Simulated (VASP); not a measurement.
# MnGa4: the relaxed cell at several levels, part 5 of 5

Aim: relax MnGa4 with several functionals and dispersion schemes, and compare the cells. The start is a computed cell from the Materials Project.

VASP 6.6.1, plane waves and PAW; the level of theory is named at each step.

Still holding for the runs below: The magnetic order is the lowest of the few collinear ones that converged above; longer or canted patterns were not tried. Experiment finds antiferromagnetic order in this phase (below 393 K, arxiv:1802.03256), so this ferromagnetic run describes another state. The k-mesh is coarse for a metal.

So far. Step 8 (Relaxation with r2SCAN): It ends at 17.07 Å³/atom, +0.2 % from the start, with 0.06 GPa left. The conventional cell has a = 5.547 Å. The largest moment is 1.16 μB. Step 9 (Relaxation with r2SCAN + rVV10): It ends at 16.89 Å³/atom, -0.9 % from the start, with 0.05 GPa left. The conventional cell has a = 5.527 Å. The largest moment is 1.12 μB. Against plain r2SCAN, the dispersion term moves a by -0.4 %.

## Step 10: Relaxation with AM05

This step: AM05, spin-polarised from a ferromagnetic start; plane waves and PAW (Mn_pv, Ga_d) (VASP 6.6.1).

AM05 is built from the electron gas and the surface model, and does well on lattice constants.

Contents of INCAR:

```
SYSTEM = MnGa4
PREC = Accurate
ENCUT = 520
EDIFF = 1E-06
NELM = 100
ISMEAR = -1
SIGMA = 0.05
LREAL = .FALSE.
ALGO = Normal
GGA = AM
NBANDS = 43
ISPIN = 2
MAGMOM = 0.37 -0.01 -0.01 -0.01 -0.01
LASPH = .TRUE.
LMAXMIX = 4
LORBIT = 11
LWAVE = .FALSE.
LCHARG = .FALSE.
KPAR = 8
IBRION = 2
NSW = 60
ISIF = 3
EDIFFG = -0.01
```

Contents of POSCAR:

```
MnGa4
1.0
   -2.7718643900      2.7718643900      2.7718643900
    2.7718643900     -2.7718643900      2.7718643900
    2.7718643900      2.7718643900     -2.7718643900
Mn Ga
1 4
Direct
    0.0000000000      0.0000000000      0.0000000000
    0.0000000000      0.0000000000      0.5000000000
    0.0000000000      0.5000000000      0.0000000000
    0.5000000000      0.0000000000      0.0000000000
    0.5000000000      0.5000000000      0.5000000000
```

Contents of KPOINTS:

```
Automatic mesh
0
Gamma
6 6 6
0 0 0
```

PAW data sets: Mn_pv and Ga_d (PBE family, release 64).

Launch:

```sh
mpirun -np 8 vasp_std
```

What it wrote:

```text
[... set-up lines as in an earlier step ...]
 entering main loop
       N       E                     dE             d eps       ncg     rms          rms(c)
DAV:   1     0.579410185770E+03    0.57941E+03   -0.31147E+04  2996   0.280E+03
DAV:   2     0.590408091190E+02   -0.52037E+03   -0.49573E+03  2768   0.622E+02
DAV:   3    -0.210717258742E+02   -0.80113E+02   -0.77558E+02  3085   0.190E+02
DAV:   4    -0.244472554695E+02   -0.33755E+01   -0.33430E+01  3294   0.428E+01
[...]
DAV:  14    -0.228120134575E+02   -0.14869E-04   -0.42866E-05  3147   0.396E-02    0.130E-02
DAV:  15    -0.228120146380E+02   -0.11805E-05   -0.49279E-06  2494   0.128E-02    0.587E-03
DAV:  16    -0.228120149300E+02   -0.29207E-06   -0.53766E-07  1617   0.597E-03
   1 F= -.22812015E+02 E0= -.22804426E+02  d E =-.228120E+02  mag=     0.4057
[...]
N       E                     dE             d eps       ncg     rms          rms(c)
DAV:   1    -0.241392371364E+02   -0.13272E+01   -0.11489E+01  2940   0.373E+01    0.112E+01
[...]
DAV:  11    -0.228194142807E+02   -0.46208E-06   -0.11683E-06  1986   0.730E-03
   2 F= -.22819414E+02 E0= -.22811905E+02  d E =-.739935E-02  mag=     0.3736
 trial-energy change:   -0.007399  1 .order   -0.007799   -0.034884    0.019286
 step:   0.6337(harm=  0.6440)  dis= 0.00000  next Energy=   -22.822966 (dE=-0.110E-01)
[...]
N       E                     dE             d eps       ncg     rms          rms(c)
DAV:   1    -0.230014901908E+02   -0.18208E+00   -0.15853E+00  2916   0.145E+01    0.406E+00
DAV:   2    -0.239785780311E+02   -0.97709E+00   -0.26397E+00  2960   0.129E+01    0.117E+01
DAV:   3    -0.228323498267E+02    0.11462E+01   -0.15745E+00  2937   0.947E+00    0.852E-01
DAV:   4    -0.228251478475E+02    0.72020E-02   -0.70803E-02  3188   0.174E+00    0.327E-01
DAV:   5    -0.228233932182E+02    0.17546E-02   -0.36878E-03  2888   0.551E-01    0.118E-01
DAV:   6    -0.228231218957E+02    0.27132E-03   -0.40713E-04  3588   0.166E-01    0.476E-02
DAV:   7    -0.228231044426E+02    0.17453E-04   -0.40779E-05  3364   0.534E-02    0.171E-02
DAV:   8    -0.228231049841E+02   -0.54150E-06   -0.30873E-06  2351   0.121E-02
   3 F= -.22823105E+02 E0= -.22815576E+02  d E =-.110901E-01  mag=     0.3843
[...]
reached required accuracy - stopping structural energy minimisation
```

The job ended after 2.6 min (8 MPI ranks of AMD EPYC 7R43, shared host; peak memory 2.4 GiB; 16 min of CPU time).

From OUTCAR (step 10):

```text
  Total        0.0135705      0.0135705      0.0135705      0.0000000     -0.0000000     -0.0000000
  in kB        0.2604386      0.2604386      0.2604386      0.0000000     -0.0000000     -0.0000000
  external PRESSURE =       0.2604386 kB  Pullay stress =       0.0000000 kB

 POSITION                                       TOTAL-FORCE (eV/Angst)
 -----------------------------------------------------------------------------------
      0.00000      0.00000      0.00000        -0.000000     -0.000000      0.000000
      1.37663      1.37663     -1.37663        -0.000000      0.000000      0.000000
      1.37663     -1.37663      1.37663         0.000000      0.000000     -0.000000
     -1.37663      1.37663      1.37663         0.000000     -0.000000      0.000000
      1.37663      1.37663      1.37663         0.000000     -0.000000      0.000000
 -----------------------------------------------------------------------------------
    total drift:                               -0.000000     -0.000000      0.000000

  FREE ENERGIE OF THE ION-ELECTRON SYSTEM (eV)
  ---------------------------------------------------
  free  energy   TOTEN  =       -22.8231049841 eV

  energy  without entropy=      -22.8080463000  energy(sigma->0) =      -22.81557564

 magnetization (x)
# of ion       s       p       d       tot
------------------------------------------
    1        0.000  -0.000   0.456   0.456
    2       -0.006  -0.010  -0.001  -0.017
    3       -0.006  -0.010  -0.001  -0.017
    4       -0.006  -0.010  -0.001  -0.017
    5       -0.006  -0.010  -0.001  -0.017
--------------------------------------------------
tot         -0.022  -0.041   0.452   0.389

[... 2 parts as in an earlier step ...]

[... 2 further parts left out ...]
[key lines of the parts left out:]
E-fermi :   6.4018
```

It ends at 16.70 Å³/atom, -2.0 % from the start, with 0.03 GPa left. The conventional cell has a = 5.507 Å. The largest moment is 0.46 μB.

## Step 11: Relaxation with PBEsol + D3(BJ)

This step: PBEsol with D3(BJ), spin-polarised from a ferromagnetic start; plane waves and PAW (Mn_pv, Ga_d) (VASP 6.6.1).

A dispersion term adds the long-range attraction that semilocal functionals lack. D3 with Becke-Johnson damping keeps a finite attraction at short range.

INCAR, as its differences from that of step 10:

```diff
@@ -9,3 +9,4 @@
 ALGO = Normal
-GGA = AM
+GGA = PS
+IVDW = 12
 NBANDS = 43
```

POSCAR is that of step 10.

KPOINTS is that of step 10.

Launch:

```sh
mpirun -np 8 vasp_std
```

What it wrote:

```text
[... set-up lines as in an earlier step ...]
 entering main loop
       N       E                     dE             d eps       ncg     rms          rms(c)
[... 15 cycles as in an earlier step ...]
   1 F= -.25615845E+02 E0= -.25608690E+02  d E =-.256158E+02  mag=     0.4483
[...]
N       E                     dE             d eps       ncg     rms          rms(c)
DAV:   1    -0.308646683492E+02   -0.67881E+01   -0.60310E+01  2932   0.834E+01    0.241E+01
DAV:   2    -0.473413662654E+02   -0.16477E+02   -0.70185E+01  2841   0.694E+01    0.468E+01
DAV:   3    -0.242477170538E+02    0.23094E+02   -0.37286E+01  2870   0.656E+01    0.705E+00
DAV:   4    -0.242633958923E+02   -0.15679E-01   -0.41441E+00  3175   0.105E+01    0.456E+00
[...]
DAV:  12    -0.239929859645E+02    0.71421E-05   -0.29844E-05  2857   0.363E-02    0.849E-03
DAV:  13    -0.239929874381E+02   -0.14737E-05   -0.46965E-06  1986   0.109E-02    0.453E-03
DAV:  14    -0.239929876638E+02   -0.22571E-06   -0.28735E-07  1545   0.412E-03
   2 F= -.25653704E+02 E0= -.25646745E+02  d E =-.378590E-01  mag=     0.3736
 trial-energy change:   -0.037859  1 .order   -0.032377   -0.187224    0.122470
 step:   0.6293(harm=  0.6045)  dis= 0.00000  next Energy=   -25.676123 (dE=-0.603E-01)
[...]
N       E                     dE             d eps       ncg     rms          rms(c)
DAV:   1    -0.250411338566E+02   -0.10481E+01   -0.89070E+00  2916   0.353E+01    0.942E+00
DAV:   2    -0.295541062045E+02   -0.45130E+01   -0.13668E+01  2967   0.303E+01    0.228E+01
DAV:   3    -0.241015076904E+02    0.54526E+01   -0.65352E+00  2925   0.190E+01    0.197E+00
DAV:   4    -0.240817600229E+02    0.19748E-01   -0.45892E-01  3089   0.419E+00    0.124E+00
[...]
DAV:   9    -0.240620292882E+02   -0.35472E-05   -0.14246E-05  3294   0.193E-02    0.164E-02
DAV:  10    -0.240620313657E+02   -0.20775E-05   -0.20382E-06  2005   0.105E-02    0.530E-03
DAV:  11    -0.240620313598E+02    0.59154E-08   -0.45128E-07  1541   0.525E-03
   3 F= -.25676306E+02 E0= -.25669382E+02  d E =-.604614E-01  mag=     0.3995
[...]
reached required accuracy - stopping structural energy minimisation
```

Run time: 2.9 min. Hardware: 8 MPI ranks; peak memory 2.5 GiB.

OUTCAR, selected parts (step 11):

```text
 Edisp (eV)   -1.66072

 Edisp (eV)   -1.61427

  Total      -0.00031    -0.00031    -0.00031     0.00000     0.00000    -0.00000
  in kB      -0.00617    -0.00617    -0.00617     0.00000     0.00000    -0.00000
  external pressure =       -0.01 kB  Pullay stress =        0.00 kB

 POSITION                                       TOTAL-FORCE (eV/Angst)
 -----------------------------------------------------------------------------------
      0.00000      0.00000     -0.00000        -0.000000     -0.000000     -0.000000
      1.36453      1.36453     -1.36453         0.000000     -0.000000     -0.000000
      1.36453     -1.36453      1.36453         0.000000      0.000000      0.000000
     -1.36453      1.36453      1.36453        -0.000000     -0.000000      0.000000
      1.36453      1.36453      1.36453         0.000000      0.000000      0.000000
 -----------------------------------------------------------------------------------
    total drift:                               -0.000000     -0.000000      0.000000

  FREE ENERGIE OF THE ION-ELECTRON SYSTEM (eV)
  ---------------------------------------------------
  free  energy   TOTEN  =       -25.6763062385 eV

  energy  without entropy=      -25.6624586452  energy(sigma->0) =      -25.66938244

 magnetization (x)
# of ion       s       p       d       tot
------------------------------------------
    1        0.001   0.000   0.474   0.475
    2       -0.005  -0.011  -0.001  -0.017
    3       -0.005  -0.011  -0.001  -0.017
    4       -0.005  -0.011  -0.001  -0.017
    5       -0.005  -0.011  -0.001  -0.017
--------------------------------------------------
tot         -0.021  -0.043   0.469   0.406

[... 2 parts as in an earlier step ...]

[... 2 further parts left out ...]
[key lines of the parts left out:]
E-fermi :   6.6181
```

Dispersion corrections of this kind ignore metallic screening and tend to overbind metals.

It ends at 16.26 Å³/atom, -4.6 % from the start, with 0.00 GPa left. The conventional cell has a = 5.458 Å. The largest moment is 0.47 μB. Against plain PBEsol, the dispersion term moves a by -1.0 %.

## Step 12: Relaxation with vdW-DF-cx

This step: vdW-DF-cx, spin-polarised from a ferromagnetic start; plane waves and PAW (Mn_pv, Ga_d) (VASP 6.6.1).

vdW-DF-cx takes its exchange from the same plasmon model as its correlation.

INCAR, as its differences from that of step 11:

```diff
@@ -9,4 +9,6 @@
 ALGO = Normal
-GGA = PS
-IVDW = 12
+GGA = CX
+AGGAC = 0
+LUSE_VDW = .TRUE.
+LASPH = .TRUE.
 NBANDS = 43
@@ -14,3 +16,2 @@
 MAGMOM = 0.37 -0.01 -0.01 -0.01 -0.01
-LASPH = .TRUE.
 LMAXMIX = 4
```

POSCAR is that of step 11.

KPOINTS is that of step 11.

Launch:

```sh
mpirun -np 8 vasp_std
```

What it wrote:

```text
[banner, memory and clock lines left out]
running    8 mpi-ranks, on    1 nodes
[...]
[... a notice as in an earlier step ...]

 [... a notice as in an earlier step ...]

 [... a notice as in an earlier step ...]

 LDA part: xc-table for (Slater+PW92), standard interpolation
 POSCAR, INCAR and KPOINTS ok, starting setup
[...]
entering main loop
       N       E                     dE             d eps       ncg     rms          rms(c)
DAV:   1     0.597447511266E+03    0.59745E+03   -0.31184E+04  2988   0.281E+03
DAV:   2     0.766494351305E+02   -0.52080E+03   -0.49786E+03  2776   0.622E+02
DAV:   3    -0.387666936476E+01   -0.80526E+02   -0.77820E+02  3080   0.190E+02
DAV:   4    -0.730027343755E+01   -0.34236E+01   -0.33895E+01  3318   0.430E+01
[...]
DAV:  14    -0.575815091267E+01   -0.61124E-05   -0.31876E-05  3113   0.329E-02    0.147E-02
DAV:  15    -0.575815283872E+01   -0.19261E-05   -0.36061E-06  2470   0.125E-02    0.598E-03
DAV:  16    -0.575815319370E+01   -0.35498E-06   -0.44112E-07  1593   0.531E-03
[...]
DAV:  10    -0.576151956502E+01   -0.17992E-06   -0.27319E-06  2256   0.126E-02
   2 F= -.57615196E+01 E0= -.57543801E+01  d E =-.336637E-02  mag=     0.4025
 trial-energy change:   -0.003366  1 .order   -0.003833   -0.015758    0.008092
 step:   0.6335(harm=  0.6607)  dis= 0.00000  next Energy=    -5.763026 (dE=-0.487E-02)
[...]
N       E                     dE             d eps       ncg     rms          rms(c)
DAV:   1    -0.584352367897E+01   -0.82004E-01   -0.71412E-01  2878   0.962E+00    0.273E+00
DAV:   2    -0.628887913867E+01   -0.44536E+00   -0.11934E+00  2942   0.865E+00    0.803E+00
DAV:   3    -0.576700771128E+01    0.52187E+00   -0.77641E-01  2933   0.657E+00    0.581E-01
DAV:   4    -0.576392763906E+01    0.30801E-02   -0.32116E-02  3228   0.116E+00    0.200E-01
DAV:   5    -0.576324323746E+01    0.68440E-03   -0.17781E-03  2882   0.386E-01    0.753E-02
DAV:   6    -0.576312860203E+01    0.11464E-03   -0.20736E-04  3540   0.121E-01    0.217E-02
DAV:   7    -0.576312874343E+01   -0.14140E-06   -0.11620E-05  3092   0.230E-02    0.126E-02
DAV:   8    -0.576312918819E+01   -0.44476E-06   -0.80646E-07  1766   0.660E-03
   3 F= -.57631292E+01 E0= -.57559668E+01  d E =-.497599E-02  mag=     0.4101
[...]
reached required accuracy - stopping structural energy minimisation
```

Run time: 7.5 min. Hardware: 8 MPI ranks; peak memory 4.2 GiB.

From OUTCAR (step 12):

```text
  Total        0.0015877      0.0015877      0.0015877      0.0000000     -0.0000000     -0.0000000
  in kB        0.0302678      0.0302678      0.0302678      0.0000000     -0.0000000     -0.0000000
  external PRESSURE =       0.0302678 kB  Pullay stress =       0.0000000 kB

 POSITION                                       TOTAL-FORCE (eV/Angst)
 -----------------------------------------------------------------------------------
      0.00000     -0.00000      0.00000         0.000000     -0.000000     -0.000000
      1.37968      1.37968     -1.37968        -0.000000      0.000000     -0.000000
      1.37968     -1.37968      1.37968         0.000000     -0.000000      0.000000
     -1.37968      1.37968      1.37968         0.000000     -0.000000     -0.000000
      1.37968      1.37968      1.37968        -0.000000      0.000000      0.000000
 -----------------------------------------------------------------------------------
    total drift:                               -0.000000     -0.000000      0.000000

  FREE ENERGIE OF THE ION-ELECTRON SYSTEM (eV)
  ---------------------------------------------------
  free  energy   TOTEN  =        -5.7631291882 eV

  energy  without entropy=       -5.7488044055  energy(sigma->0) =       -5.75596680

 magnetization (x)
# of ion       s       p       d       tot
------------------------------------------
    1        0.001  -0.000   0.490   0.491
    2       -0.006  -0.011  -0.001  -0.018
    3       -0.006  -0.011  -0.001  -0.018
    4       -0.006  -0.011  -0.001  -0.018
    5       -0.006  -0.011  -0.001  -0.018
--------------------------------------------------
tot         -0.022  -0.044   0.485   0.420

[... 2 parts as in an earlier step ...]

[... 2 further parts left out ...]
[key lines of the parts left out:]
E-fermi :   6.3021
```

Spin moment in the PAW sphere by atom:

```tsv
atom	spin moment in the PAW sphere (μB)
Mn1	0.491
Ga2	-0.018
Ga3	-0.018
Ga4	-0.018
Ga5	-0.018
```

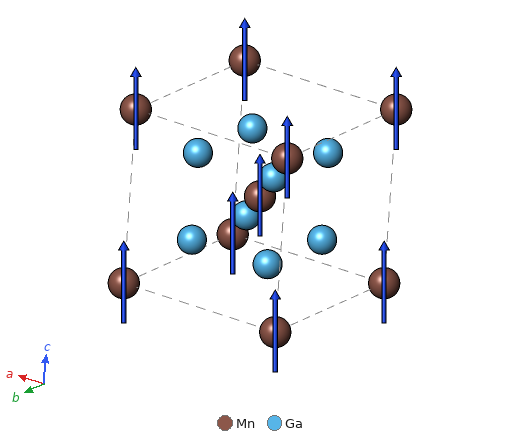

Spin moment in the PAW sphere as arrows, the longest 0.491 μB. Up and down stand for the sign. Arrows give size and sign along the axis of quantisation, drawn up and down the page. Some periodic images of atoms are drawn too.

It ends at 16.81 Å³/atom, -1.3 % from the start, with 0.00 GPa left. The conventional cell has a = 5.519 Å. The largest moment is 0.49 μB.

## Step 13: The cells as a table

This step: relaxed cells at several levels; plane waves and PAW (VASP 6.6.1).

This step runs nothing: it gathers the runs above.

Lengths are those of the conventional cell; cost is the wall time of each run, as given at its step, times its ranks, without the set-up around it. Results by level, by row:

```tsv
level	volume (Å³/atom)	change from the start (%)	a (Å)	largest site moment (μB)	cost (core minutes)
LDA	16.19	-5	5.45	0	11.7
PBEsol	16.74	-1.8	5.511	0.517	10.1
r2SCAN	17.07	0.2	5.547	1.156	33.2
r2SCAN + rVV10	16.89	-0.9	5.527	1.123	75.3
AM05	16.7	-2	5.507	0.456	20.7
PBEsol + D3(BJ)	16.26	-4.6	5.458	0.475	22.9
vdW-DF-cx	16.81	-1.3	5.519	0.491	59.7
```

## Step 14: What came out

```json
{
 "volume, LDA": "16.19 Å³/atom",
 "volume, PBEsol": "16.74 Å³/atom",
 "volume, r2SCAN": "17.07 Å³/atom",
 "volume, r2SCAN + rVV10": "16.89 Å³/atom",
 "volume, AM05": "16.70 Å³/atom",
 "volume, PBEsol + D3(BJ)": "16.26 Å³/atom",
 "volume, vdW-DF-cx": "16.81 Å³/atom"
}
```

For MnGa4 the levels give volumes between 16.19 Å³/atom (LDA) and 17.07 Å³/atom (r2SCAN), a spread of 5.4 %, while the cost of the finished runs spans a factor of 7.4. The costs hold the number of ionic steps as well as the price of the functional. SCAN-type functionals tend to overstate the moments of itinerant magnets. LDA ended without moments and the others with them, so the comparison mixes magnetic states. Adding rVV10 to r2SCAN changes the volume by -1.1 % (a by -0.4 %). Adding D3(BJ) to PBEsol changes the volume by -2.8 % (a by -1.0 %). Pairwise corrections of the D and TS kind ignore the screening in a metal, so they may overbind here. Within 0.02 Å all end in space group Im-3m; the runs can't lower the symmetry of the start. The k-sampling is coarse for a metal, so the Fermi level, moments, pressures and the shape of the cell carry errors. Only a few collinear orders were tried, on the cell as listed. The runs after the search are ferromagnetic, while the crystal orders antiferromagnetically, so what depends on the order belongs to another state. The largest site moment differs between levels, from 0.00 μB (LDA) to 1.16 μB (r2SCAN); larger moments and larger volumes go together in magnets, so the two can't be judged apart. Each is a single relaxation on the plane waves of the start cell, so larger changes of volume carry a basis-set error that was not tested here. Zero-point and thermal expansion are not included.

[Lines on the potential files, build, host, timing and source positions are cut from VASP's logs without a mark.]

[Logs are printed without paths, hosts, clocks, repeated set-up lines and the standing remarks that a program may print on its own settings, such as how far it seeks lower states.]

[Hosts, paths, dates, database ids (printed as entryN), source tags and the programs' standing remarks are cut or masked in the printed files.]

[A measured line is paired with the nearest computed mode of its activity, which favours agreement.]

[In band tables of VASP the shares of atoms and orbitals are scaled to a sum of 1 inside the atoms' spheres.]
